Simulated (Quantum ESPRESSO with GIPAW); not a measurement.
# Parts of the ¹⁷O shielding in NbPO₅

NbPO₅, tetragonal, space group P4/n (No. 85). The magnetic shielding tensors come from a GIPAW calculation (PBEsol, Quantum ESPRESSO), after the atoms had been relaxed in the given cell. The method adds up four parts: the currents of the core electrons, of the valence electrons as smooth waves, and two corrections for what these waves miss close to the nucleus, one diamagnetic and one paramagnetic.

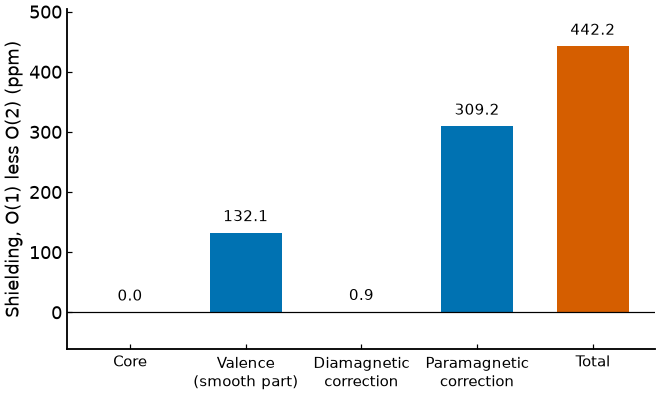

| site | neighbours | core | valence | diamagnetic corr. | paramagnetic corr. | shielding (ppm) |
| --- | --- | --- | --- | --- | --- | --- |
| O(2) | one Nb at 1.77 Å | 270.5 | −123.0 | 17.2 | −568.2 | −403.5 |
| O(1) | one P and one Nb at 1.54 to 1.98 Å | 270.5 | 9.1 | 18.1 | −259.0 | 38.6 |

O(1) is shielded by 442.2 ppm more than O(2). Most of this, 309.2 ppm, comes from the paramagnetic correction. The core, though it shields strongly, is taken from the free atom and drops out of the difference. Paramagnetic currents need empty states that the field can mix in, so they answer to bonding far more than diamagnetic ones do.

Wall times in the study that this comes from, which may hold more runs than are used here (PBEsol, NbPO5, 14 atoms, k-mesh 4×4×6, cutoff 55 Ry), all on 4 MPI ranks of Intel Xeon Platinum 8259CL at 2.50GHz (Skylake/Cascade Lake), shared host:

| program | run | wall time |
| --- | --- | --- |
| Quantum ESPRESSO's pw.x | SCF | 9.5 min |
| Quantum ESPRESSO's gipaw.x | NMR shieldings | 28 min |

Each time is that of one step. Some steps read the files of earlier runs, which need not all be listed here.

[This study's Quantum ESPRESSO runs used a patched development version (8.0dev).]
